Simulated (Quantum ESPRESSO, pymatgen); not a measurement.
# Lattice constants of NbB₂: measured and computed

NbB₂, hexagonal, space group P6/mmm (No. 191); a = 3.110 Å and c = 3.270 Å, as measured (doi:10.1016/0022-5088(88)90219-6). The cell and the atoms were relaxed at zero pressure with three functionals in Quantum ESPRESSO.

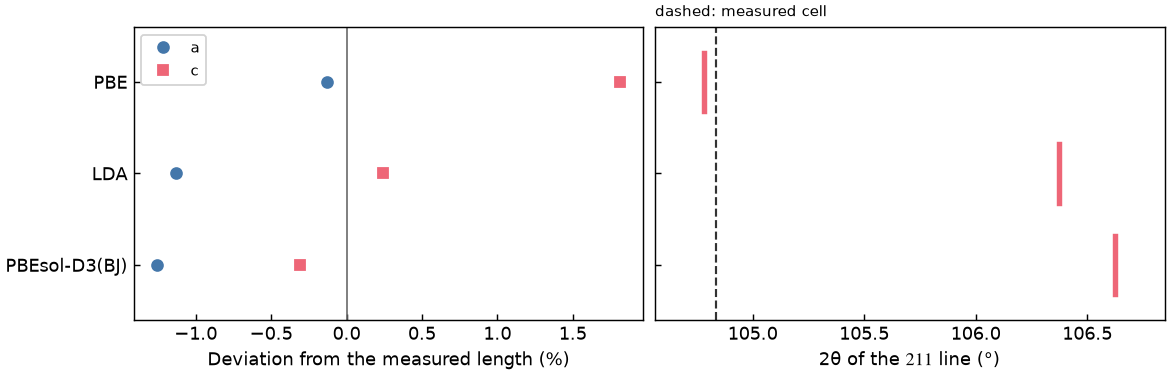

The volume deviates by −2.8 % with PBEsol-D3(BJ), the smallest cell, to +1.5 % with PBE, the largest. In a powder pattern that matters: with Cu Kα₁ radiation (1.5406 Å) the (211) line stands at 104.84° for the measured cell and between 104.78° and 106.63° for the computed ones. The computed cells leave out thermal expansion and zero-point motion, which usually make a real cell slightly larger; the temperature of the measurement isn't recorded.

| functional | a (Å) | c (Å) | volume (%) |
| --- | --- | --- | --- |
| measured | 3.110 | 3.270 |  |
| PBEsol-D3(BJ) | 3.071 | 3.260 | −2.8 |
| LDA | 3.075 | 3.278 | −2.0 |
| PBE | 3.106 | 3.329 | +1.5 |

Wall times of the underlying runs (NbB2), on shared hosts:

| program | run | level | atoms | k-mesh | cutoff | hardware | wall time |
| --- | --- | --- | --- | --- | --- | --- | --- |
| pymatgen | X-ray powder pattern | – | – | – | – | 3 threads of Intel Xeon at 2.80GHz (Skylake/Cascade Lake) | 2.2 s |
| Quantum ESPRESSO's pw.x | cell relaxation | PBE | 3 | 12×12×10 | 544.2 eV | 3 MPI ranks of Intel Xeon at 2.80GHz (Skylake/Cascade Lake) | 51 s |
| Quantum ESPRESSO's pw.x | cell relaxation | LDA | 3 | 12×12×10 | 544.2 eV | 3 MPI ranks of Intel Xeon at 2.80GHz (Skylake/Cascade Lake) | 49 s |
| Quantum ESPRESSO's pw.x | cell relaxation | PBEsol-D3(BJ) | 3 | 12×12×10 | 544.2 eV | 3 MPI ranks of Intel Xeon at 2.80GHz (Skylake/Cascade Lake) | 53 s |

[This study's Quantum ESPRESSO runs used version 7.5.]
